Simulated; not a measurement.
# S on TaN (100), part 2 of 4

The task, for TaN: relax the bulk, prepare the clean (100) slab, then find where and how strongly S adsorbs.

DFT PBE+D3(BJ), scalar-relativistic, plane waves, PAW.

## Step 6: The clean surface, relaxed

File input.yaml:

```yaml
crystal:
  lattice:
    - [5.8103236865, 0.0, 0.0]
    - [0.0, 5.1879833324, 0.0]
    - [0.0, 0.0, 25.028023141]
  atoms:
    - { symbol: "N", position: [0.0, 0.3032964329, 0.339619312] }
    - { symbol: "N", position: [0.5, 0.3032964329, 0.339619312] }
    - { symbol: Ta, position: [0.25, 0.0, 0.3504035079] }
    - { symbol: Ta, position: [0.75, 0.0, 0.3504035079] }
    - { symbol: Ta, position: [0.0, 0.5, 0.4102421047] }
    - { symbol: Ta, position: [0.5, 0.5, 0.4102421047] }
    - { symbol: "N", position: [0.0, 0.8934071343, 0.4102421047] }
    - { symbol: "N", position: [0.5, 0.8934071343, 0.4102421047] }
    - { symbol: Ta, position: [0.25, 0.0, 0.4700807016] }
    - { symbol: Ta, position: [0.75, 0.0, 0.4700807016] }
    - { symbol: "N", position: [0.0, 0.3032964329, 0.4808648974] }
    - { symbol: "N", position: [0.5, 0.3032964329, 0.4808648974] }
    - { symbol: "N", position: [0.0, 0.8032964329, 0.5191351026] }
    - { symbol: "N", position: [0.5, 0.8032964329, 0.5191351026] }
    - { symbol: Ta, position: [0.25, 0.5, 0.5299192984] }
    - { symbol: Ta, position: [0.75, 0.5, 0.5299192984] }
    - { symbol: Ta, position: [0.0, 0.0, 0.5897578953] }
    - { symbol: Ta, position: [0.5, 0.0, 0.5897578953] }
    - { symbol: "N", position: [0.0, 0.3934071343, 0.5897578953] }
    - { symbol: "N", position: [0.5, 0.3934071343, 0.5897578953] }
    - { symbol: Ta, position: [0.25, 0.5, 0.6495964921] }
    - { symbol: Ta, position: [0.75, 0.5, 0.6495964921] }
    - { symbol: "N", position: [0.0, 0.8032964329, 0.660380688] }
    - { symbol: "N", position: [0.5, 0.8032964329, 0.660380688] }
basis:
  ecutwfc: 420
kpoints:
  mp_grid: { grid: [5, 6, 1] }
hamiltonian:
  xc: pbe
  dispersion: d3bj
scf:
  occupations: { method: gaussian, width: 0.1 }
output:
  forces: true
  eigenvalues: true
  write_density: true
  write_potential: true
  elf: true
  volumetric_format: npy
relax:
  adjacent_minimum: "off"
  f_tol: 0.03
  max_steps: 70
  constraints: [{ sites: [0, 1, 2, 3, 4, 5, 6, 7, 8, 9, 10, 11] }]
efield:
  axis: 3
  dipole_correction: true
  ramp_width: 0.04
```

The run is started by

```bash
$ dft run input.yaml --threads 4 --pin off --max-ram 10240MiB --backend cpu --events-out ev --progress --plain --runs-dir out
```

Standard output:

```text
Warning: RAYON_NUM_THREADS=4 ignored (pool sized by the plan → 4); use --threads N
Engine: dft, aarch64-unknown-linux-gnu
Pseudopotentials: kind: paw
Pseudopotential: N, paw, valence charge 5, recommended cutoff 420 eV (normal), N.paw
Pseudopotential: Ta, paw, valence charge 13, recommended cutoff 420 eV (normal), Ta.paw
Functional definition: PBE
  parameter kappa = 0.804
  parameter beta = 0.06672455060314922
  exchange = pbe_x(kappa = kappa, mu = beta*pi^2/3)
  correlation = pbe_c(beta = beta)
Crystal: 24 atoms, lattice volume = 754.441 Å³
Basis set: ecut = 420 eV, 14737 PW (Γ), exchange–correlation on 80×72×360 points (8 copies of the dense FFT grid, shifted against one another)
Bands: 132, of which v1, the nominal top of the filled ones, is band 108 counted from 1 (107 counted from 0)
Symmetry: 4 space group operations
k-points: 12 of 30 (time reversal used)
Non-local potential: N, projectors of the file, l = 0: 2, l = 1: 2, l = 2: 1
Non-local potential: Ta, projectors of the file, l = 0: 3, l = 1: 2, l = 2: 2, l = 3: 1
PAW form: soft (Blöchl's): semilocal exchange-correlation on the pseudo side does not see the compensation charge
PAW one-centre angular grid: N, 110 points (default); XC on 64 Gauss nodes
PAW one-centre angular grid: Ta, 590 points (default); XC on 64 Gauss nodes
Initial density: superposition of atomic densities (neutral atoms: chi_scale 0, normalization atom), corrected by the library's trained network
Initial wavefunctions: pseudopotential atomic-orbital guess
Functional: x = pbe(κ = 0.804, μ = 0.2195149727645171), c = pbe(β = 0.06672455060314922)
SCF iter   1: F=—  HF=-123816.493869 eV  |F-HF|=—  |Δ(HF+E_count)|=         —  Δρ=8.16e-3  dr2=2.59e0  ethr=1.77e-3  p=-0.000 e·Å  D=-5.64e-14 V/Å  ΔV_dip=0.00 eV  dr2_dipole=5.20e-6  V_vac-E_F(+/−)=4.93/4.93 eV  ⟨swp⟩=9.7  Hψ=8413  notcnv=0  defer=2
efield: sawtooth ramp at fractional position 0.9800 (placed from the atoms, in the widest stretch of the axis that holds none; the zero of the levels goes with the place), width 0.0400; the density the first Hamiltonian is built on has a dipole p = -0.000 e·Å; the dipole correction subtracts the counter field D = -5.64e-14 V/Å, which shifts the + side's vacuum level by +0.00 eV against the − side's; the planar-averaged density in the ramp window peaks in size at 1.7e-5 e/Å³
preconditioner: auto → LDOS  [metal: Δε(μ)=0.020 eV  Ē_g=8.404 eV  σ=0.100 eV  W_gap=0.11  n_scr=134 (ndim 8)  ℏωp=14.8 eV  f_vac=0.558  D(μ)=20.27/eV (n_scr^D=126)  β→1.0]
SCF iter   2: F=—  HF=-123816.344404 eV  |F-HF|=—  |Δ(HF+E_count)|=   1.49e-1  Δρ=3.78e-3  dr2=2.24e-1  ethr=1.20e-3  p=-0.000 e·Å  D=-2.82e-5 V/Å  ΔV_dip=0.00 eV  dr2_dipole=3.79e-6  V_vac-E_F(+/−)=4.60/4.60 eV  ⟨swp⟩=2.4  Hψ=2037  notcnv=0  defer=187
SCF iter   3: F=—  HF=-123816.349135 eV  |F-HF|=—  |Δ(HF+E_count)|=   4.73e-3  Δρ=1.60e-3  dr2=3.75e-2  ethr=1.04e-4  p=-0.000 e·Å  D=-1.29e-5 V/Å  ΔV_dip=0.00 eV  dr2_dipole=9.77e-7  V_vac-E_F(+/−)=4.61/4.60 eV  ⟨swp⟩=2.0  Hψ=2232  notcnv=0  defer=189
SCF iter   4: F=—  HF=-123816.343347 eV  |F-HF|=—  |Δ(HF+E_count)|=   5.79e-3  Δρ=7.86e-4  dr2=6.67e-3  ethr=1.73e-5  p=-0.000 e·Å  D=-7.14e-6 V/Å  ΔV_dip=0.00 eV  dr2_dipole=1.53e-7  V_vac-E_F(+/−)=4.57/4.57 eV  ⟨swp⟩=2.1  Hψ=2243  notcnv=0  defer=189
SCF iter   5: F=—  HF=-123816.345013 eV  |F-HF|=—  |Δ(HF+E_count)|=   1.67e-3  Δρ=4.25e-4  dr2=9.38e-4  ethr=3.09e-6  p=-0.000 e·Å  D=-2.45e-6 V/Å  ΔV_dip=0.00 eV  dr2_dipole=1.94e-9  V_vac-E_F(+/−)=4.57/4.57 eV  ⟨swp⟩=2.0  Hψ=2264  notcnv=0  defer=179
SCF iter   6: F=—  HF=-123816.346047 eV  |F-HF|=—  |Δ(HF+E_count)|=   1.03e-3  Δρ=2.30e-4  dr2=2.35e-4  ethr=4.34e-7  p=-0.000 e·Å  D=-1.10e-8 V/Å  ΔV_dip=0.00 eV  dr2_dipole=1.31e-10  V_vac-E_F(+/−)=4.57/4.57 eV  ⟨swp⟩=2.0  Hψ=2104  notcnv=0  defer=179
SCF iter   7: F=—  HF=-123816.346352 eV  |F-HF|=—  |Δ(HF+E_count)|=   3.05e-4  Δρ=1.10e-4  dr2=4.57e-5  ethr=1.09e-7  p=0.000 e·Å  D=6.55e-7 V/Å  ΔV_dip=-0.00 eV  dr2_dipole=4.73e-10  V_vac-E_F(+/−)=4.57/4.57 eV  ⟨swp⟩=2.9  Hψ=2668  notcnv=0  defer=179
SCF iter   8: F=—  HF=-123816.346455 eV  |F-HF|=—  |Δ(HF+E_count)|=   1.04e-4  Δρ=3.76e-5  dr2=7.90e-6  ethr=1.04e-8  p=0.000 e·Å  D=5.58e-7 V/Å  ΔV_dip=-0.00 eV  dr2_dipole=6.60e-11  V_vac-E_F(+/−)=4.58/4.58 eV  ⟨swp⟩=25.1  Hψ=19749  notcnv=0
SCF iter   9: F=-123816.346469 eV  HF=-123816.346466 eV  |F-HF|=3.19e-6  |Δ(HF+E_count)|=   1.07e-5  Δρ=1.40e-5  dr2=1.00e-6  ethr=3.66e-9  p=0.000 e·Å  D=2.77e-7 V/Å  ΔV_dip=-0.00 eV  dr2_dipole=6.59e-13  V_vac-E_F(+/−)=4.58/4.58 eV  ⟨swp⟩=12.8  Hψ=14959  notcnv=0
SCF 1 converged in 9 iterations: F = -123816.346469 eV  dr2 = 1.00e-6
relax step   1: F+E_penalty+E_count = -123816.34646901 eV  Δ(F+E_penalty+E_count) = +0.000e0 eV  max|allowed force component| = 3.592e0 eV/Å  Δτ_max = 0.0000 Å  (9 SCF iters, dr2 threshold 2.25e-5 eV, accepted)
[... from here on, the SCF cycles and remarks between the steps are left out ...]
relax step   2: F+E_penalty+E_count = -123817.49721818 eV  Δ(F+E_penalty+E_count) = -1.151e0 eV  max|allowed force component| = 1.064e0 eV/Å  Δτ_max = 0.1947 Å  (8 SCF iters, dr2 threshold 1.00e-4 eV, accepted)
relax step   3: F+E_penalty+E_count = -123817.60614158 eV  Δ(F+E_penalty+E_count) = -1.089e-1 eV  max|allowed force component| = 4.241e-1 eV/Å  Δτ_max = 0.0579 Å  (6 SCF iters, dr2 threshold 7.08e-5 eV, accepted)
relax step   4: F+E_penalty+E_count = -123817.66192579 eV  Δ(F+E_penalty+E_count) = -5.578e-2 eV  max|allowed force component| = 3.145e-1 eV/Å  Δτ_max = 0.0854 Å  (7 SCF iters, dr2 threshold 1.58e-5 eV, accepted)
relax step   5: F+E_penalty+E_count = -123817.68281673 eV  Δ(F+E_penalty+E_count) = -2.089e-2 eV  max|allowed force component| = 1.369e-1 eV/Å  Δτ_max = 0.1095 Å  (7 SCF iters, dr2 threshold 1.57e-5 eV, accepted)
relax step   6: F+E_penalty+E_count = -123817.68633606 eV  Δ(F+E_penalty+E_count) = -3.519e-3 eV  max|allowed force component| = 9.361e-2 eV/Å  Δτ_max = 0.0277 Å  (6 SCF iters, dr2 threshold 3.55e-6 eV, accepted)
relax step   7: F+E_penalty+E_count = -123817.68766048 eV  Δ(F+E_penalty+E_count) = -1.324e-3 eV  max|allowed force component| = 3.108e-2 eV/Å  Δτ_max = 0.0128 Å  (5 SCF iters, dr2 threshold 1.66e-6 eV, accepted)
relax step   8: F+E_penalty+E_count = -123817.68773250 eV  Δ(F+E_penalty+E_count) = -7.202e-5 eV  max|allowed force component| = 9.813e-3 eV/Å  Δτ_max = 0.0046 Å  (6 SCF iters, accepted)
WARN: The output density's exchange-correlation potential varies sharply where the density is thin. Do not read a vacuum level from v_tot or v_xc, or from such a field of the output density. On a cell that repeats whose density bears no net charge and no dipole along the vacuum's axis use v_es (v_loc + v_h of the components); under efield.dipole_correction with no amplitude use v_es + v_field, which holds any external_charges[].barrier, or the levels of the report's work_function block, which leave it out; under a non-zero efield.amplitude the vacuum is tilted and has no level; on a cell that repeats and bears such a dipole with no correction it is tilted too, and efield.dipole_correction with no amplitude gives each side of its ramp a level where efield: is served; in a cell that repeats whose density bears a net charge (total_charge, or a fill off its count) it is curved and has none; of a slab under crystal.periodic whose density bears no net charge use v_es, which has a level on each side, short of where the two are joined; of another it falls or rises all the way out and has none; of a slab beside external_charges read slab_vacuum_level instead, which it has where they leave it neutral. The grid or the basis barely resolves most such structure, and the values can differ between equally converged runs; as a rule a tighter scf.convergence.dr2_threshold does not remove it. Where the density itself ripples (under the LDA too) a higher basis.ecutwfc lessens it. The files hold the spikes' plane waves up to the density's cutoff. Files: v_tot_of_output_density and the like, and their columns of v_z.tsv (output.write_potential); v_xc_of_output_density and the like, and their columns of v_comp_z.tsv (output.write_potential_components). Measured: with its Gaussian average of σ = 0.25 Å subtracted twice, the exchange-correlation potential is over 0.1 eV at 14 of the grid points where the equally averaged density (valence and model cores) is under 1e-3 e/Å³, and 0.158 eV at the most among them, at an averaged density of 3.4e-8 e/Å³. The input density's (outcome.potential() and, of a run that writes arrays, v_tot and v_xc) is over 0.1 eV, so measured, at 30 points of its own thin density, 0.137 eV at the most. See output.write_potential in the manual, Limitations
SCF converged after 6 iterations
Free energy (F): -123817.687733 eV
Harris-Foulkes:  -123817.687732 eV  (|F-HF|=6.40e-8)
Internal energy: -123817.623997 eV  (E = F + TS)
E sigma→0 (E₀):  -123817.655865 eV
Entropy (-TS):   -0.063735 eV (-2.656 meV/atom)
Fermi energy:    3.958862 eV
Dipole field:    D = 0.002078 V/Å  (p = 0.008666 e·Å, saw-weighted, corrected)
Work function:   Φ+ = 4.5761 eV   Φ− = 4.6282 eV
Levels:          The Fermi level and band energies are counted from a zero that moves with the ramp; work functions are not
--- Per-component energies (eV) ---
  E_band       = -4086.757460
  E_kinetic    = 5961.510699
  E_local      = -247038.609282  (includes V_loc(G=0)·N_el)
  E_nonlocal   = 724.953477
  E_hartree    = 120608.606827
  E_xc         = -3340.977444
  E_vxc        = -3362.995386  (∫ρ·V_xc dr)
  E_paw        = -102288.959080  (= ΣΔE_a)
  E_vpaw       = -1588.844699  (= ΣTr[D̂ρ^β])
  E_aug_tail   = 0.003171  (compensation charges beyond the density's cutoff)
  E_efield     = 0.000009  (sawtooth field / dipole correction)
  E_vefield    = -0.000006  (∫n·V_field dr)
  E_ewald      = 101563.539878
  E_disp       = -7.692252  (pairwise vdW)
  E_smearing   = -0.063735  (= −TS)
  E_closure    = -0.000000  (closes the sum)
  Σ components = -123817.687733   (vs F -123817.687733, Δ=0.00e0)
--- Forces (eV/Å), atoms counted from 1 ---
  atom   1  N      0.00000000    -2.13492746     1.15121082
  atom   2  N      0.00000000    -2.13492746     1.15121082
  atom   3  Ta     0.00000000     3.51962686     0.85294241
  atom   4  Ta     0.00000000     3.51962686     0.85294241
  atom   5  Ta     0.00000000    -0.67097484    -1.79710300
  atom   6  Ta     0.00000000    -0.67097484    -1.79710300
  atom   7  N      0.00000000    -0.50962693    -0.24619013
  atom   8  N      0.00000000    -0.50962693    -0.24619013
  atom   9  Ta    -0.00000000    -0.13788672     0.23290068
  atom  10  Ta    -0.00000000    -0.13788672     0.23290068
  atom  11  N      0.00000000    -0.06869039    -0.20727890
  atom  12  N      0.00000000    -0.06869039    -0.20727890
  atom  13  N      0.00000000     0.00327023    -0.00209523
  atom  14  N      0.00000000     0.00327023    -0.00209523
  atom  15  Ta     0.00000000     0.00197026     0.00800527
  atom  16  Ta     0.00000000     0.00197026     0.00800527
  atom  17  Ta     0.00000000     0.00215739     0.00454756
  atom  18  Ta     0.00000000     0.00215739     0.00454756
  atom  19  N      0.00000000    -0.00127566     0.00981252
  atom  20  N      0.00000000    -0.00127566     0.00981252
  atom  21  Ta    -0.00000000     0.00047970    -0.00595447
  atom  22  Ta    -0.00000000     0.00047970    -0.00595447
  atom  23  N      0.00000000    -0.00414902    -0.00073752
  atom  24  N      0.00000000    -0.00414902    -0.00073752
  max |Σ_I F_I| component: 1.20e-4 eV/Å
--- Band table (eV; the first three rows and the last of 12) ---
  k-point 0: bands = ["-64.8909", "-64.8455", "-64.8252", "-64.7800", "-64.5831", "-64.5401", "-64.4898", "-64.4408", "-64.3159", "-64.2770", "-64.1519", "-64.1114", "-32.0017", "-31.8613", "-31.7663", "-31.7456", "-31.6533", "-31.5925", "-31.5777", "-31.5067", "-31.4403", "-31.4322", "-31.3405", "-31.2364", "-31.2244", "-31.1591", "-31.1423", "-31.1265", "-31.1059", "-31.0677", "-31.0554", "-31.0414", "-30.9991", "-30.9801", "-30.9649", "-30.9554", "-30.9177", "-30.9148", "-30.8603", "-30.8484", "-30.8342", "-30.8281", "-30.8011", "-30.7533", "-30.7090", "-30.6690", "-30.3367", "-30.2571", "-13.5151", "-12.4667", "-11.9053", "-11.7275", "-11.7162", "-11.6638", "-11.4191", "-11.2634", "-10.3598", "-10.3129", "-9.8274", "-9.4168", "-4.4425", "-4.4166", "-3.4165", "-3.3125", "-3.3012", "-3.2612", "-3.2313", "-2.9916", "-2.6094", "-2.3874", "-2.1276", "-1.8973", "-1.5037", "-1.4592", "-1.3308", "-1.2413", "-1.1544", "-1.1365", "-0.9909", "-0.9119", "-0.8922", "-0.8268", "-0.6622", "-0.4010", "-0.3061", "-0.0829", "0.0050", "0.0927", "0.1061", "0.2775", "0.5681", "0.6824", "0.8680", "0.9305", "1.0823", "1.1862", "1.3014", "1.3198", "1.6127", "1.6440", "2.0906", "2.1031", "2.1971", "3.0098", "3.6332", "3.7068", "3.7245", "4.2216", "4.5128", "4.9040", "4.9555", "5.0213", "5.1352", "5.3515", "5.3710", "5.7263", "5.7880", "5.9173", "5.9588", "6.0937", "6.2402", "6.2570", "6.3157", "6.4857", "6.7665", "6.7859", "6.7877", "7.0116", "7.0377", "7.3524", "7.4952", "7.5747"]
[... 3 lines left out ...]
--- Relaxed structure (8 steps of the walk, 8 accepted, 0 SCFs on fresh bases) ---
  F+E_penalty+E_count = -123817.68773250 eV   max|allowed force component| = 9.813e-3 eV/Å
  atoms:
    - { symbol: N, position: [0.0, 0.30329643289999997, 0.339619312] }
    - { symbol: N, position: [0.5, 0.30329643289999997, 0.339619312] }
    - { symbol: Ta, position: [0.25, 0.0, 0.3504035079000001] }
    - { symbol: Ta, position: [0.7500000000000001, 0.0, 0.3504035079000001] }
    - { symbol: Ta, position: [0.0, 0.49999999999999994, 0.41024210470000005] }
    - { symbol: Ta, position: [0.5, 0.49999999999999994, 0.41024210470000005] }
    - { symbol: N, position: [0.0, 0.8934071342999998, 0.41024210470000005] }
    - { symbol: N, position: [0.5, 0.8934071342999998, 0.41024210470000005] }
    - { symbol: Ta, position: [0.25, 0.0, 0.47008070160000004] }
    - { symbol: Ta, position: [0.7500000000000001, 0.0, 0.47008070160000004] }
    - { symbol: N, position: [0.0, 0.30329643289999997, 0.48086489740000005] }
    - { symbol: N, position: [0.5, 0.30329643289999997, 0.48086489740000005] }
    - { symbol: N, position: [3.6356082026911375e-35, 0.812636538859106, 0.5218119562877468] }
    - { symbol: N, position: [0.5, 0.812636538859106, 0.5218119562877468] }
    - { symbol: Ta, position: [0.25, 0.5007104455142098, 0.5289068048824981] }
    - { symbol: Ta, position: [0.7500000000000001, 0.5007104455142098, 0.5289068048824981] }
    - { symbol: Ta, position: [1.243000851782603e-35, -0.00570793438102185, 0.5949307393203834] }
    - { symbol: Ta, position: [0.5, -0.00570793438102185, 0.5949307393203834] }
    - { symbol: N, position: [-4.1433361726086766e-36, 0.38366284143524065, 0.5874493735698361] }
    - { symbol: N, position: [0.5, 0.38366284143524065, 0.5874493735698361] }
    - { symbol: Ta, position: [0.25, 0.5306563264024814, 0.6439457690640815] }
    - { symbol: Ta, position: [0.7500000000000001, 0.5306563264024814, 0.6439457690640815] }
    - { symbol: N, position: [-4.1433361726086766e-36, 0.762988739356754, 0.6639343954914056] }
    - { symbol: N, position: [0.5, 0.762988739356754, 0.6639343954914056] }
```

It took 6.7 min on 4 threads of Arm Neoverse V2, shared host; peak memory 2.5 GiB.

Relaxation path:

```csv
step,E - E(step 1) (eV/cell),largest force component (eV/Å)
1,0.0000,3.5920
2,-1.1507,1.0642
3,-1.2597,0.4241
4,-1.3155,0.3145
5,-1.3363,0.1369
6,-1.3399,0.0936
7,-1.3412,0.0311
8,-1.3413,0.0098
```

Step 1 is the start.

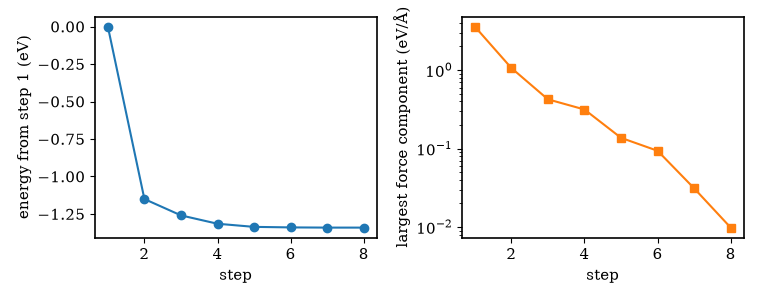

Energy and largest force along the relaxation.

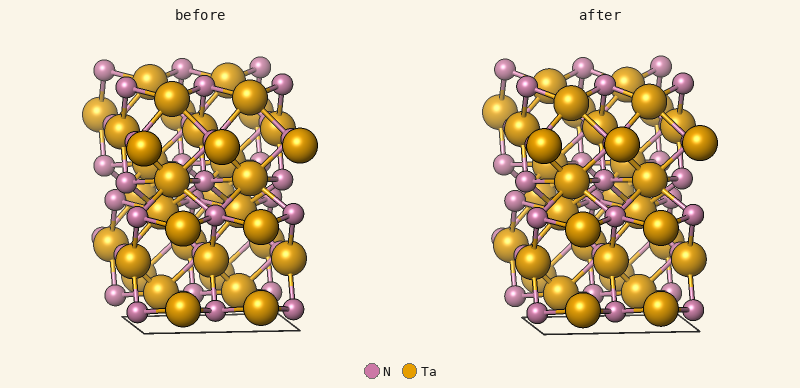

The structure before (left) and after (right) the relaxation, drawn at the same scale.

A dipole layer in the vacuum cancels the field that periodic copies would set up if the slab's two faces differ.

Atoms 1, 2, 3, 4, 5, 6, 7, 8, 9, 10, 11, 12, counted from 1, stay fixed.

From the log: work function 4.58 eV (top face), 4.63 eV (bottom face); dipole along +c 0.009 e·Å per cell.

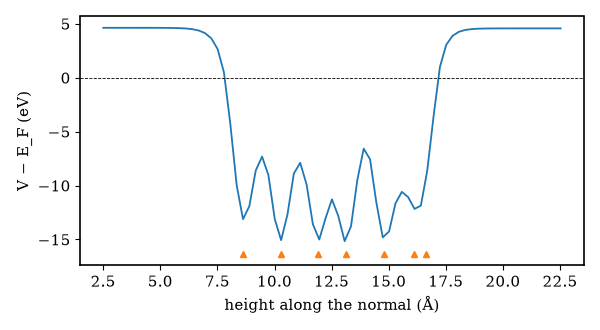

Plane-averaged electrostatic potential energy of an electron across the slab, counted from the Fermi level; triangles mark the atomic planes. The flat parts are the vacuum levels.

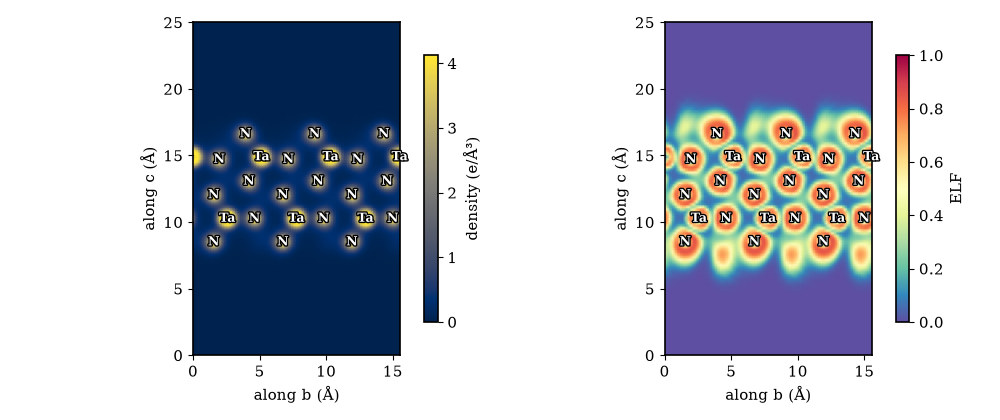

Density (left) and ELF (right) in a lattice plane of the grid's cell (edges 5.19 and 25.03 Å, at 0.000 of the third edge), which holds N and Ta. Only atoms in the plane are labelled; the density scale stops at 4.12 e/Å³. Both are smooth fields of the valence electrons: close to the nuclei they are not physical.

Maxima of ELF outside the ion cores: 0.86 beside N, off the lines to its neighbours, 0.6 Å from N; 0.85 in the shell around N, 0.6 Å from N; 0.84 on the N–Ta line, 0.7 Å from N.

[end of part 2 of 4]
